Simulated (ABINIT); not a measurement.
# Phonon calculation, with input and output: ErSb (part 1 of 4)

System: ErSb (Fm-3m, 2 atoms in the cell).
Method: Kohn-Sham DFT of a periodic cell, LDA, DFT+U, JTH PAW LDA v2.0, spin-polarised (ABINIT 10.8.3).

The structure derives from an entry of the Crystallography Open Database.

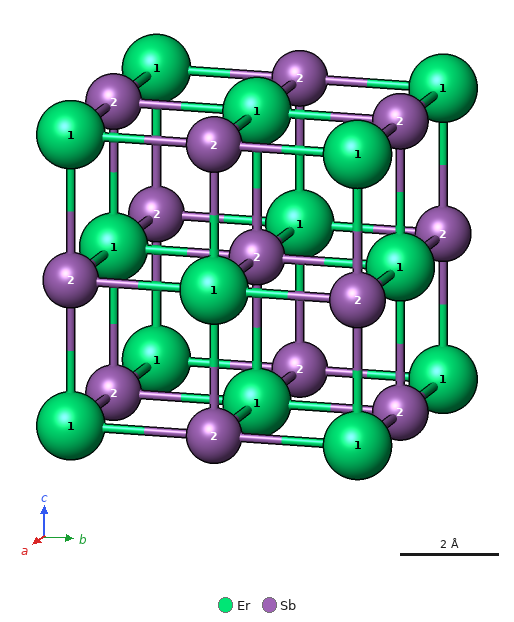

Figure 1. The structure as given in the input (ball-and-stick view of the cell 4 times as large as that of the calculation, set on its symmetry axes, seen slightly off an axis; atoms are numbered from 1 in the order of the input). An atom can appear more than once, as a periodic image. Near neighbours in the periodic cell (some may lie outside the picture): Er has 6 Sb at 3.05 Å; Sb has 6 Er at 3.05 Å.

The input
```
# Datasets
ndtset 2

# Pseudopotentials
pp_dirpath "./"
pseudos "Er.LDA_PW-JTH.xml, Sb.LDA_PW-JTH.xml"

# Structure
acell 3*1.0
rprim
     0.0000000000     5.7693338585     5.7693338585
     5.7693338585     0.0000000000     5.7693338585
     5.7693338585     5.7693338585     0.0000000000
ntypat 2
znucl 68 51
natom 2
typat 1 2
xred
            0.0            0.0            0.0
            1/2            1/2            1/2

# Plane-wave basis
ecut 15.0
pawecutdg 30.0

# k points
ngkpt 4 4 4
nshiftk 4
shiftk
     0.5000000000     0.5000000000     0.5000000000
     0.5000000000     0.0000000000     0.0000000000
     0.0000000000     0.5000000000     0.0000000000
     0.0000000000     0.0000000000     0.5000000000

# Exchange and correlation
ixc 7

# Bands and occupations
nband 31
occopt 3
tsmear 0.00183747

# Spin
nsppol 2
spinat
     0.0000000000     0.0000000000     3.0000000000
     0.0000000000     0.0000000000     0.0000000000

# DFT+U
usepawu 1
lpawu 3 -1
upawu 7.0 0.0 eV
jpawu 0.5 0.0 eV

# SCF cycle
nstep 80

# Output
prteig 0
prtebands 0
prtwf 0
prtden 0
prtpot 0

# Dataset 1: ground state
kptopt1 1
tolvrs1 1.0e-11
prtwf1 1
tolwfr1 1.0e-14
nbdbuf1 4
nline1 6

# Dataset 2: response at q = 0 to atomic displacements
rfphon2 1
rfatpol2 1 2
rfdir2 1 1 1
getwfk2 1
kptopt2 2
nqpt2 1
qpt2 0.0 0.0 0.0
tolvrs2 1.0e-8
```

File mrgddb.in
```
merged_DDB
ErSb
2
runo_DS1_DDB
runo_DS2_DDB
```

File anaddb.abi
```
ddb_filepath "merged_DDB"
output_file "anaddb.abo"
outdata_prefix "ana"
asr 2
chneut 0
dipdip 0
dieflag 0
enunit 0
eivec 1
nph1l 1
qph1l 0.0 0.0 0.0 1.0
```

Run on 1 thread of Arm Neoverse V1, 112 GiB of memory available, shared host.

Launch command:
```bash
abinit run.abi > log 2>&1
mrgddb < mrgddb.in > mrgddb.log 2>&1
anaddb anaddb.abi > anaddb.log 2>&1
```

What the program printed
```
.Version 10.8.3 of ABINIT
 DATASET    1 : space group Fm -3 m (#225); Bravais cF (face-center cubic)
================================================================================
 Values of the parameters that define the memory need for DATASET  1.
     intxc =       0    ionmov =       0      iscf =      17    lmnmax =      32
     lnmax =       8     mgfft =      30  mpssoang =       4    mqgrid =    3001
     natom =       2  nloc_mem =       2    nspden =       2   nspinor =       1
    nsppol =       2      nsym =      48    n1xccc =       1    ntypat =       2
    occopt =       3   xclevel =       1
       mpw =        1074          nfft =       27000          nkpt =          10
 PAW method is used; the additional fine FFT grid is defined by:
   mgfftf=        45    nfftf =     91125
================================================================================
================================================================================

 DATASET    2 : space group Fm -3 m (#225); Bravais cF (face-center cubic)
================================================================================
 Values of the parameters that define the memory need for DATASET  2 (RF).
     intxc =       0      iscf =       7    lmnmax =      32     lnmax =       8
     mgfft =      30  mpssoang =       4    mqgrid =    3001     natom =       2
  nloc_mem =       2    nspden =       2   nspinor =       1    nsppol =       2
      nsym =      48    n1xccc =       1    ntypat =       2    occopt =       3
   xclevel =       1
      nfft =       27000          nkpt =         128
================================================================================
================================================================================

--------------------------------------------------------------------------------
------------- Echo of variables that govern the present computation ------------
--------------------------------------------------------------------------------
 -outvars: echo values of preprocessed input variables --------
            acell      1.0000000000E+00  1.0000000000E+00  1.0000000000E+00 Bohr
              amu      1.67260000E+02  1.21753000E+02
             ecut      1.50000000E+01 Hartree
           getwfk1          0
           getwfk2          1
             iscf1         17
             iscf2          7
              ixc           7
           jdtset        1    2
            jpawu      1.83746611E-02  0.00000000E+00 Hartree
                       outvar_i_n : Printing only first  50 k-points.
           kptopt1          1
           kptopt2          2
         kptrlatt        4   -4    4     -4    4    4     -4   -4    4
          kptrlen      4.61546709E+01
            lpawu           3      -1
            natom           2
            nband1         31
            nband2         31
           nbdbuf1          4
           nbdbuf2          2
           ndtset           2
            ngfft          30      30      30
          ngfftdg          45      45      45
             nkpt1         10
             nkpt2        128
            nline1          6
            nline2          4
             nqpt1          0
             nqpt2          1
           nspden           2
           nsppol           2
            nstep          80
             nsym          48
           ntypat           2
                       prtocc : prtvol=0, do not print more k-points.
                       1.000000  1.000000  1.000000  1.000000  1.000000  1.000000
                       1.000000  1.000000  1.000000  1.000000  1.000000  1.000000
                       1.000000  1.000000  1.000000  1.000000  1.000000  1.000000
                       1.000000  0.000000  0.000000  0.000000  0.000000  0.000000
                       0.000000  0.000000  0.000000  0.000000  0.000000  0.000000
                       0.000000
                       1.000000  1.000000  1.000000  1.000000  1.000000  1.000000
                       1.000000  1.000000  1.000000  1.000000  1.000000  1.000000
                       1.000000  1.000000  1.000000  1.000000  1.000000  1.000000
                       1.000000  0.000000  0.000000  0.000000  0.000000  0.000000
                       0.000000  0.000000  0.000000  0.000000  0.000000  0.000000
                       0.000000
                       1.000000  1.000000  1.000000  1.000000  1.000000  1.000000
                       1.000000  1.000000  1.000000  1.000000  1.000000  1.000000
                       1.000000  1.000000  1.000000  1.000000  1.000000  1.000000
                       1.000000  0.000000  0.000000  0.000000  0.000000  0.000000
                       0.000000  0.000000  0.000000  0.000000  0.000000  0.000000
                       0.000000
                       1.000000  1.000000  1.000000  1.000000  1.000000  1.000000
                       1.000000  1.000000  1.000000  1.000000  1.000000  1.000000
                       1.000000  1.000000  1.000000  1.000000  1.000000  1.000000
                       1.000000  0.000000  0.000000  0.000000  0.000000  0.000000
                       0.000000  0.000000  0.000000  0.000000  0.000000  0.000000
                       0.000000
                       1.000000  1.000000  1.000000  1.000000  1.000000  1.000000
                       1.000000  1.000000  1.000000  1.000000  1.000000  1.000000
                       1.000000  1.000000  1.000000  1.000000  1.000000  1.000000
                       1.000000  0.000000  0.000000  0.000000  0.000000  0.000000
                       0.000000  0.000000  0.000000  0.000000  0.000000  0.000000
                       0.000000
                       1.000000  1.000000  1.000000  1.000000  1.000000  1.000000
                       1.000000  1.000000  1.000000  1.000000  1.000000  1.000000
                       1.000000  1.000000  1.000000  1.000000  1.000000  1.000000
                       1.000000  0.000000  0.000000  0.000000  0.000000  0.000000
                       0.000000  0.000000  0.000000  0.000000  0.000000  0.000000
                       0.000000
                       1.000000  1.000000  1.000000  1.000000  1.000000  1.000000
                       1.000000  1.000000  1.000000  1.000000  1.000000  1.000000
                       1.000000  1.000000  1.000000  1.000000  1.000000  1.000000
                       1.000000  0.000000  0.000000  0.000000  0.000000  0.000000
                       0.000000  0.000000  0.000000  0.000000  0.000000  0.000000
                       0.000000
                       1.000000  1.000000  1.000000  1.000000  1.000000  1.000000
                       1.000000  1.000000  1.000000  1.000000  1.000000  1.000000
                       1.000000  1.000000  1.000000  1.000000  1.000000  1.000000
                       1.000000  0.000000  0.000000  0.000000  0.000000  0.000000
                       0.000000  0.000000  0.000000  0.000000  0.000000  0.000000
                       0.000000
                       1.000000  1.000000  1.000000  1.000000  1.000000  1.000000
                       1.000000  1.000000  1.000000  1.000000  1.000000  1.000000
                       1.000000  1.000000  1.000000  1.000000  1.000000  1.000000
                       1.000000  0.000000  0.000000  0.000000  0.000000  0.000000
                       0.000000  0.000000  0.000000  0.000000  0.000000  0.000000
                       0.000000
                       1.000000  1.000000  1.000000  1.000000  1.000000  1.000000
                       1.000000  1.000000  1.000000  1.000000  1.000000  1.000000
                       1.000000  1.000000  1.000000  1.000000  1.000000  1.000000
                       1.000000  0.000000  0.000000  0.000000  0.000000  0.000000
                       0.000000  0.000000  0.000000  0.000000  0.000000  0.000000
                       0.000000
                       1.000000  1.000000  1.000000  1.000000  1.000000  1.000000
                       1.000000  1.000000  1.000000  1.000000  1.000000  1.000000
                       1.000000  1.000000  1.000000  1.000000  1.000000  1.000000
                       1.000000  0.000000  0.000000  0.000000  0.000000  0.000000
                       0.000000  0.000000  0.000000  0.000000  0.000000  0.000000
                       0.000000
                       1.000000  1.000000  1.000000  1.000000  1.000000  1.000000
                       1.000000  1.000000  1.000000  1.000000  1.000000  1.000000
                       1.000000  1.000000  1.000000  1.000000  1.000000  1.000000
                       1.000000  0.000000  0.000000  0.000000  0.000000  0.000000
                       0.000000  0.000000  0.000000  0.000000  0.000000  0.000000
                       0.000000
                       1.000000  1.000000  1.000000  1.000000  1.000000  1.000000
                       1.000000  1.000000  1.000000  1.000000  1.000000  1.000000
                       1.000000  1.000000  1.000000  1.000000  1.000000  1.000000
                       1.000000  0.000000  0.000000  0.000000  0.000000  0.000000
                       0.000000  0.000000  0.000000  0.000000  0.000000  0.000000
                       0.000000
                       1.000000  1.000000  1.000000  1.000000  1.000000  1.000000
                       1.000000  1.000000  1.000000  1.000000  1.000000  1.000000
                       1.000000  1.000000  1.000000  1.000000  1.000000  1.000000
                       1.000000  0.000000  0.000000  0.000000  0.000000  0.000000
                       0.000000  0.000000  0.000000  0.000000  0.000000  0.000000
                       0.000000
                       1.000000  1.000000  1.000000  1.000000  1.000000  1.000000
                       1.000000  1.000000  1.000000  1.000000  1.000000  1.000000
                       1.000000  1.000000  1.000000  1.000000  1.000000  1.000000
                       1.000000  0.000000  0.000000  0.000000  0.000000  0.000000
                       0.000000  0.000000  0.000000  0.000000  0.000000  0.000000
                       0.000000
                       1.000000  1.000000  1.000000  1.000000  1.000000  1.000000
                       1.000000  1.000000  1.000000  1.000000  1.000000  1.000000
                       1.000000  1.000000  1.000000  1.000000  1.000000  1.000000
                       1.000000  0.000000  0.000000  0.000000  0.000000  0.000000
                       0.000000  0.000000  0.000000  0.000000  0.000000  0.000000
                       0.000000
                       1.000000  1.000000  1.000000  1.000000  1.000000  1.000000
                       1.000000  1.000000  1.000000  1.000000  1.000000  1.000000
                       1.000000  1.000000  1.000000  1.000000  1.000000  1.000000
                       1.000000  0.000000  0.000000  0.000000  0.000000  0.000000
                       0.000000  0.000000  0.000000  0.000000  0.000000  0.000000
                       0.000000
                       1.000000  1.000000  1.000000  1.000000  1.000000  1.000000
                       1.000000  1.000000  1.000000  1.000000  1.000000  1.000000
                       1.000000  1.000000  1.000000  1.000000  1.000000  1.000000
                       1.000000  0.000000  0.000000  0.000000  0.000000  0.000000
                       0.000000  0.000000  0.000000  0.000000  0.000000  0.000000
                       0.000000
                       1.000000  1.000000  1.000000  1.000000  1.000000  1.000000
                       1.000000  1.000000  1.000000  1.000000  1.000000  1.000000
                       1.000000  1.000000  1.000000  1.000000  1.000000  1.000000
                       1.000000  0.000000  0.000000  0.000000  0.000000  0.000000
                       0.000000  0.000000  0.000000  0.000000  0.000000  0.000000
                       0.000000
                       1.000000  1.000000  1.000000  1.000000  1.000000  1.000000
                       1.000000  1.000000  1.000000  1.000000  1.000000  1.000000
                       1.000000  1.000000  1.000000  1.000000  1.000000  1.000000
                       1.000000  0.000000  0.000000  0.000000  0.000000  0.000000
                       0.000000  0.000000  0.000000  0.000000  0.000000  0.000000
                       0.000000
                       1.000000  1.000000  1.000000  1.000000  1.000000  1.000000
                       1.000000  1.000000  1.000000  1.000000  1.000000  1.000000
                       1.000000  1.000000  1.000000  1.000000  1.000000  1.000000
                       1.000000  0.000000  0.000000  0.000000  0.000000  0.000000
                       0.000000  0.000000  0.000000  0.000000  0.000000  0.000000
                       0.000000
                       1.000000  1.000000  1.000000  1.000000  1.000000  1.000000
                       1.000000  1.000000  1.000000  1.000000  1.000000  1.000000
                       1.000000  1.000000  1.000000  1.000000  1.000000  1.000000
                       1.000000  0.000000  0.000000  0.000000  0.000000  0.000000
                       0.000000  0.000000  0.000000  0.000000  0.000000  0.000000
                       0.000000
                       1.000000  1.000000  1.000000  1.000000  1.000000  1.000000
                       1.000000  1.000000  1.000000  1.000000  1.000000  1.000000
                       1.000000  1.000000  1.000000  1.000000  1.000000  1.000000
                       1.000000  0.000000  0.000000  0.000000  0.000000  0.000000
                       0.000000  0.000000  0.000000  0.000000  0.000000  0.000000
                       0.000000
                       1.000000  1.000000  1.000000  1.000000  1.000000  1.000000
                       1.000000  1.000000  1.000000  1.000000  1.000000  1.000000
                       1.000000  1.000000  1.000000  1.000000  1.000000  1.000000
                       1.000000  0.000000  0.000000  0.000000  0.000000  0.000000
                       0.000000  0.000000  0.000000  0.000000  0.000000  0.000000
                       0.000000
                       1.000000  1.000000  1.000000  1.000000  1.000000  1.000000
                       1.000000  1.000000  1.000000  1.000000  1.000000  1.000000
                       1.000000  1.000000  1.000000  1.000000  1.000000  1.000000
                       1.000000  0.000000  0.000000  0.000000  0.000000  0.000000
```

Cost: the LDA+U phonon run behind this took 21 min of wall time on one thread of Arm Neoverse V1. The machine was shared with other jobs, which can slow a run.
